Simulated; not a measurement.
**BCl₃H₃P: single points with varied inputs**

Aim: run BCl₃H₃P under a spread of inputs, and see what each costs and gives.

Program: an electronic-structure code, Gaussian basis. Level of theory: the settings change from run to run. These are calculated values, not measurements.

### 1 The geometry

The geometry comes from an earlier relaxation with PBE0-D4 in a triple-zeta def2 set; it is a stationary point, not always the lowest conformer.

SMILES `[PH3+][B-](Cl)(Cl)Cl`, 8 atoms, charge 0, spin multiplicity 1.

Atoms are counted from 1 here; the program's logs count them from 0.

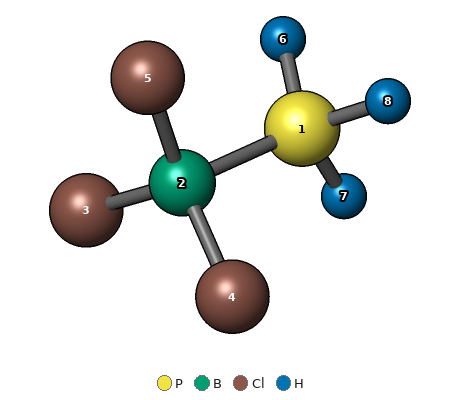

The geometry (phosphorus yellow, boron teal, chlorine brown, hydrogen blue); atoms are numbered from 1 in the order of the file.

### 2 B97M-V/x2c-TZVPPall

This run has multiplicity 3, relativity set to scalar.

in.yaml reads:

```yaml
crystal:
  periodic: [false, false, false]
  atoms:
    - {symbol: P, position_ang: [-0.528712, -0.262046, 0.714583]}
    - {symbol: B, position_ang: [0.619655, 0.279090, -0.818732]}
    - {symbol: Cl, position_ang: [2.307533, 0.291533, -0.129659]}
    - {symbol: Cl, position_ang: [0.331950, -1.014906, -2.070408]}
    - {symbol: Cl, position_ang: [-0.009649, 1.925360, -1.286338]}
    - {symbol: H, position_ang: [-0.484565, 0.591229, 1.829720]}
    - {symbol: H, position_ang: [-0.240715, -1.520519, 1.268622]}
    - {symbol: H, position_ang: [-1.903098, -0.346843, 0.436311]}
basis:
  gaussian: {orbitals: x2c-TZVPPall}
magnetization: {spin_polarized: true, initial_magnetization: 2}
hamiltonian: {xc: {name: B97M-V}, pseudopotentials: {relativity: scalar}}
output: {forces: true}
```

Launch:

```bash
$ dft run in.yaml --threads 4 --pin off --events-out ev --progress --plain --max-ram 10444MiB
```

Output:

```text
Functional definition: B97M-V
  name "B97M-V"
  cite "Mardirossian & Head-Gordon, J. Chem. Phys. 142, 074111 (2015) doi:10.1063/1.4907719"
  cite "Becke, J. Chem. Phys. 107, 8554 (1997) doi:10.1063/1.475007"
  cite "Vydrov & Van Voorhis, J. Chem. Phys. 133, 244103 (2010) doi:10.1063/1.3521275"
  # Of w^i u^j: cxij and so on, Table III.
  parameter cx00 = 1.000
  parameter cx01 = 1.308
  parameter cx02 = 1.901
  parameter cx10 = 0.416
  parameter cx11 = 3.070
  parameter css00 = 1.000
  parameter css02 = -1.855
  parameter css10 = -5.668
  parameter css32 = -20.497
  parameter css42 = -20.364
  parameter cos00 = 1.000
  parameter cos01 = 1.573
  parameter cos03 = -6.298
  parameter cos10 = 2.535
  parameter cos32 = -6.427
  parameter b = 6.0
  parameter c = 0.01
  gx(w, u) = cx00 + cx01*u + cx02*u^2 + (cx10 + cx11*u)*w
  gss(w, u) = css00 + css02*u^2 + css10*w + (css32*w^3 + css42*w^4)*u^2
  gos(w, u) = cos00 + cos01*u + cos03*u^3 + cos10*w + cos32*w^3*u^2
  exchange = spin_sum(e_x_unif_s*gx(b97_w, b97_u_x))
  correlation = spin_sum(e_c_pw_mod_same_spin*gss(b97_w, b97_u_same))
      + integral(e_c_pw_mod_opposite_spin*gos(b97_w_opposite, b97_u_opposite)) + vv10(b, c)
1532 factors; their error is unknown
mean field evaluation 1: about -47703.2481 eV, gradient 1.9e1 eV
mean field evaluation 2: about -47692.7991 eV, gradient 4.5e1 eV
mean field evaluation 4: about -47706.0593 eV, gradient 3.2e0 eV
mean field evaluation 8: about -47706.1156 eV, gradient 3.4e-1 eV
mean field evaluation 16: about -47706.1028 eV, gradient 6.8e-3 eV
mean field evaluation 32: about -47706.1028 eV, gradient 2.3e-5 eV
mean field evaluation 64: about -47706.0963 eV, gradient 1.1e-1 eV
mean field evaluation 96: about -47705.9838 eV, gradient 6.1e-1 eV
mean field evaluation 128: about -47705.9241 eV, gradient 1.5e0 eV
mean field evaluation 160: about -47705.4672 eV, gradient 5.9e0 eV
mean field evaluation 192: about -47706.0894 eV, gradient 1.3e0 eV
mean field evaluation 224: about -47705.4380 eV, gradient 2.1e-1 eV
mean field -47706.10307125 eV, -1753.1669515105 hartree, gradient 2.2e-6 eV, S^2 2.005608; 16 other end points of the search recorded, 0 dependent functions left out
the calculation of the forces begins
reference -47706.10313142 eV, -1753.1669537216 hartree; 38, 36 occupied and 203, 205 virtual orbitals, 1532 factors
Total energy: -47706.10313142 eV, -1753.1669537216 hartree
Relativity: scalar
Atom 0 at    -0.528712    -0.262046     0.714583 Å, force     1.778240    -1.760962    -0.627467 eV/Å
Atom 1 at     0.619655     0.279090    -0.818732 Å, force     0.025941     0.285938    -0.217964 eV/Å
Atom 2 at     2.307533     0.291533    -0.129659 Å, force     0.401378    -0.099953    -0.073518 eV/Å
Atom 3 at     0.331950    -1.014906    -2.070408 Å, force     0.182260    -0.244677    -0.288677 eV/Å
Atom 4 at    -0.009649     1.925360    -1.286338 Å, force    -0.139084    -0.386349     0.401376 eV/Å
Atom 5 at    -0.484565     0.591229     1.829720 Å, force    -0.804990     1.352882     1.141382 eV/Å
Atom 6 at    -0.240715    -1.520519     1.268622 Å, force     0.368398     0.166625    -0.486823 eV/Å
Atom 7 at    -1.903098    -0.346843     0.436311 Å, force    -1.812143     0.686496     0.151691 eV/Å
Dipole moment:    -0.082124    -0.136639     0.175532 e Å
```

Run time: 2.4 min. Hardware: 4 threads of Arm Neoverse V2, shared host; peak memory 1.2 GiB.

Largest force 2.580 eV/Å, dipole 1.14 D, ⟨S²⟩ 2.006.

### 3 wB97X-V/cc-pVTZ-DK

Options: charge -1, multiplicity 2, a grid of angular degree 47.

in.yaml: that of step 2 with these lines changed.

```diff
@@ -12,5 +12,6 @@
 basis:
-  gaussian: {orbitals: x2c-TZVPPall}
-magnetization: {spin_polarized: true, initial_magnetization: 2}
-hamiltonian: {xc: {name: B97M-V}, pseudopotentials: {relativity: scalar}}
+  gaussian: {orbitals: cc-pVTZ-DK, final_grid: {core_spheres: 20, valence_spheres: 16, degree: 47}}
+total_charge: -1
+magnetization: {spin_polarized: true, initial_magnetization: 1}
+hamiltonian: {xc: {name: wB97X-V}}
 output: {forces: true}
```

Launched as before.

Output:

```text
Functional definition: wB97X-V
  name "wB97X-V"
  cite "Mardirossian & Head-Gordon, Phys. Chem. Chem. Phys. 16, 9904 (2014) doi:10.1039/C3CP54374A"
  cite "Becke, J. Chem. Phys. 107, 8554 (1997) doi:10.1063/1.475007"
  cite "Vydrov & Van Voorhis, J. Chem. Phys. 133, 244103 (2010) doi:10.1063/1.3521275"
  parameter omega = 0.3/bohr
  parameter cx = 0.167
  parameter cx1 = 0.603
  parameter cx2 = 1.194
  parameter css0 = 0.556
  parameter css1 = -0.257
  parameter cos0 = 1.219
  parameter cos1 = -1.850
  parameter b = 6.0
  parameter c = 0.01
  exchange = spin_sum(e_x_unif_sr(omega)*poly(b97_u_x, 1 - cx, cx1, cx2)) + cx*exact_x_sr(omega) + exact_x_lr(omega)
  correlation = spin_sum(e_c_pw_same_spin*poly(b97_u_same, css0, css1))
      + integral(e_c_pw_opposite_spin*poly(b97_u_opposite, cos0, cos1)) + vv10(b, c)
1533 factors; their error is unknown
270 factors; integrals over basis functions are off by at most 2.4e-5 eV
mean field evaluation 1: about -47714.8082 eV, gradient 1.7e1 eV
mean field evaluation 2: about -47715.3217 eV, gradient 1.7e1 eV
mean field evaluation 4: about -47716.8079 eV, gradient 5.5e-1 eV
mean field evaluation 8: about -47717.0116 eV, gradient 2.5e-1 eV
mean field evaluation 16: about -47717.0150 eV, gradient 4.6e-3 eV
mean field evaluation 32: about -47717.1169 eV, gradient 1.2e-1 eV
mean field evaluation 64: about -47717.1187 eV, gradient 3.6e-4 eV
mean field evaluation 96: about -47717.0817 eV, gradient 1.4e-1 eV
mean field -47717.11874312 eV, -1753.5717699849 hartree, gradient 2.8e-6 eV, S^2 0.754634; 12 other end points of the search recorded, 0 dependent functions left out
the calculation of the forces begins
reference -47717.11874223 eV, -1753.5717699521 hartree; 38, 37 occupied and 170, 171 virtual orbitals, 1533 factors
Total energy: -47717.11874223 eV, -1753.5717699521 hartree
Relativity: scalar
Atom 0 at    -0.528712    -0.262046     0.714583 Å, force     2.785120    -1.857306    -1.579076 eV/Å
Atom 1 at     0.619655     0.279090    -0.818732 Å, force    -1.464883    -0.766453     2.009350 eV/Å
Atom 2 at     2.307533     0.291533    -0.129659 Å, force     1.398309     0.177912    -0.366496 eV/Å
Atom 3 at     0.331950    -1.014906    -2.070408 Å, force     0.435068    -0.458455    -1.310169 eV/Å
Atom 4 at    -0.009649     1.925360    -1.286338 Å, force    -0.017785     0.679095    -0.439099 eV/Å
Atom 5 at    -0.484565     0.591229     1.829720 Å, force    -1.054154     1.465975     1.516719 eV/Å
Atom 6 at    -0.240715    -1.520519     1.268622 Å, force     0.150438     0.067257    -0.197890 eV/Å
Atom 7 at    -1.903098    -0.346843     0.436311 Å, force    -2.232113     0.691976     0.366662 eV/Å
Dipole moment:     0.100356    -0.064068    -0.058086 e Å
```

Wall time 2.6 min (4 threads of Arm Neoverse V2, shared host); peak memory 1.6 GiB.

Largest force 3.701 eV/Å, ⟨S²⟩ 0.755.

### 4 B97/def2-mTZVPP

Options: unrestricted orbitals, coordinates scaled by 0.96.

in.yaml reads:

```yaml
crystal:
  periodic: [false, false, false]
  atoms:
    - {symbol: P, position_ang: [-0.507564, -0.251564, 0.686000]}
    - {symbol: B, position_ang: [0.594869, 0.267926, -0.785983]}
    - {symbol: Cl, position_ang: [2.215232, 0.279872, -0.124473]}
    - {symbol: Cl, position_ang: [0.318672, -0.974310, -1.987591]}
    - {symbol: Cl, position_ang: [-0.009263, 1.848346, -1.234885]}
    - {symbol: H, position_ang: [-0.465182, 0.567580, 1.756531]}
    - {symbol: H, position_ang: [-0.231086, -1.459698, 1.217877]}
    - {symbol: H, position_ang: [-1.826974, -0.332969, 0.418859]}
basis:
  gaussian: {orbitals: def2-mTZVPP}
magnetization: {spin_polarized: true, initial_magnetization: 0}
hamiltonian: {xc: {name: B97}}
output: {forces: true}
```

The command is unchanged.

Output:

```text
Functional definition: B97
  name "B97"
  cite "Becke, J. Chem. Phys. 107, 8554 (1997) doi:10.1063/1.475007"
  parameter cx = 0.1943
  parameter cx0 = 0.8094
  parameter cx1 = 0.5073
  parameter cx2 = 0.7481
  parameter css0 = 0.1737
  parameter css1 = 2.3487
  parameter css2 = -2.4868
  parameter cos0 = 0.9454
  parameter cos1 = 0.7471
  parameter cos2 = -4.5961
  exchange = spin_sum(e_x_unif_s*poly(b97_u_x, cx0, cx1, cx2)) + cx*exact_x
  correlation = spin_sum(e_c_pw_same_spin*poly(b97_u_same, css0, css1, css2))
      + integral(e_c_pw_opposite_spin*poly(b97_u_opposite, cos0, cos1, cos2))
1296 factors; integrals over basis functions are off by at most 1.1e-3 eV
mean field evaluation 1: about -47577.7651 eV, gradient 1.7e1 eV
mean field evaluation 2: about -47576.9994 eV, gradient 2.1e1 eV
mean field evaluation 4: about -47579.2969 eV, gradient 6.6e-1 eV
mean field evaluation 8: about -47579.3387 eV, gradient 5.5e-2 eV
mean field -47579.33874916 eV, -1748.5084485974 hartree, gradient 3.3e-5 eV, S^2 0.000000; 0 other end points of the search recorded, 0 dependent functions left out
the calculation of the forces begins
reference -47579.33877245 eV, -1748.5084494533 hartree; 37, 37 occupied and 105, 105 virtual orbitals, 1296 factors
Total energy: -47579.33877245 eV, -1748.5084494533 hartree
Atom 0 at    -0.507564    -0.251564     0.686000 Å, force     0.072486     0.032656    -0.095839 eV/Å
Atom 1 at     0.594869     0.267926    -0.785983 Å, force    -0.217568    -0.099638     0.288478 eV/Å
Atom 2 at     2.215232     0.279872    -0.124473 Å, force     2.416691     0.043975     0.887425 eV/Å
Atom 3 at     0.318672    -0.974310    -1.987591 Å, force    -0.345227    -1.782508    -1.825775 eV/Å
Atom 4 at    -0.009263     1.848346    -1.234885 Å, force    -0.821093     2.325408    -0.729511 eV/Å
Atom 5 at    -0.465182     0.567580     1.756531 Å, force     0.052002     0.918509     1.191737 eV/Å
Atom 6 at    -0.231086    -1.459698     1.217877 Å, force     0.314315    -1.349345     0.588415 eV/Å
Atom 7 at    -1.826974    -0.332969     0.418859 Å, force    -1.471605    -0.089057    -0.304930 eV/Å
Dipole moment:    -0.637427    -0.300695     0.851310 e Å
```

Run time: 6.5 s. Hardware: 4 threads of Arm Neoverse V2, shared host; peak memory 0.66 GiB.

Largest force 2.575 eV/Å, dipole 5.31 D, ⟨S²⟩ 0.000.

### 5 wB97X-V/cc-pVTZ-DK

Set apart from the defaults: charge +1, multiplicity 2, atoms shaken by 0.03 Å, finite nuclei.

in.yaml reads:

```yaml
crystal:
  periodic: [false, false, false]
  atoms:
    - {symbol: P, position_ang: [-0.563649, -0.230430, 0.752534]}
    - {symbol: B, position_ang: [0.662515, 0.253113, -0.820994]}
    - {symbol: Cl, position_ang: [2.259996, 0.303533, -0.152035]}
    - {symbol: Cl, position_ang: [0.387772, -1.018377, -2.019593]}
    - {symbol: Cl, position_ang: [-0.031016, 1.907852, -1.301744]}
    - {symbol: H, position_ang: [-0.436629, 0.599672, 1.860905]}
    - {symbol: H, position_ang: [-0.208451, -1.495061, 1.229489]}
    - {symbol: H, position_ang: [-1.883494, -0.326539, 0.433662]}
basis:
  gaussian: {orbitals: cc-pVTZ-DK, nuclear_model: gaussian}
total_charge: 1
magnetization: {spin_polarized: true, initial_magnetization: 1}
hamiltonian: {xc: {name: wB97X-V}}
```

Launched as before.

Output:

```text
Functional definition: wB97X-V
  name "wB97X-V"
  cite "Mardirossian & Head-Gordon, Phys. Chem. Chem. Phys. 16, 9904 (2014) doi:10.1039/C3CP54374A"
  cite "Becke, J. Chem. Phys. 107, 8554 (1997) doi:10.1063/1.475007"
  cite "Vydrov & Van Voorhis, J. Chem. Phys. 133, 244103 (2010) doi:10.1063/1.3521275"
  parameter omega = 0.3/bohr
  parameter cx = 0.167
  parameter cx1 = 0.603
  parameter cx2 = 1.194
  parameter css0 = 0.556
  parameter css1 = -0.257
  parameter cos0 = 1.219
  parameter cos1 = -1.850
  parameter b = 6.0
  parameter c = 0.01
  exchange = spin_sum(e_x_unif_sr(omega)*poly(b97_u_x, 1 - cx, cx1, cx2)) + cx*exact_x_sr(omega) + exact_x_lr(omega)
  correlation = spin_sum(e_c_pw_same_spin*poly(b97_u_same, css0, css1))
      + integral(e_c_pw_opposite_spin*poly(b97_u_opposite, cos0, cos1)) + vv10(b, c)
1533 factors; their error is unknown
270 factors; integrals over basis functions are off by at most 2.2e-5 eV
mean field evaluation 1: about -47706.1049 eV, gradient 1.7e1 eV
mean field evaluation 2: about -47707.5670 eV, gradient 1.1e1 eV
mean field evaluation 4: about -47708.1210 eV, gradient 1.1e0 eV
mean field evaluation 8: about -47708.1346 eV, gradient 1.0e-1 eV
mean field evaluation 16: about -47708.3276 eV, gradient 8.2e-3 eV
mean field evaluation 32: about -47708.3276 eV, gradient 1.7e-4 eV
mean field evaluation 64: about -47708.3131 eV, gradient 1.2e0 eV
mean field -47708.32758183 eV, -1753.2487007662 hartree, gradient 1.4e-5 eV, S^2 0.758402; 6 other end points of the search recorded, 0 dependent functions left out
reference -47708.32758003 eV, -1753.2487007002 hartree; 37, 36 occupied and 171, 172 virtual orbitals, 1533 factors
Total energy: -47708.32758003 eV, -1753.2487007002 hartree
Relativity: scalar
```

Wall time 51 s (4 threads of Arm Neoverse V2, shared host); peak memory 1.6 GiB.

⟨S²⟩ 0.758.

(Part 1 of 2 ends here.)
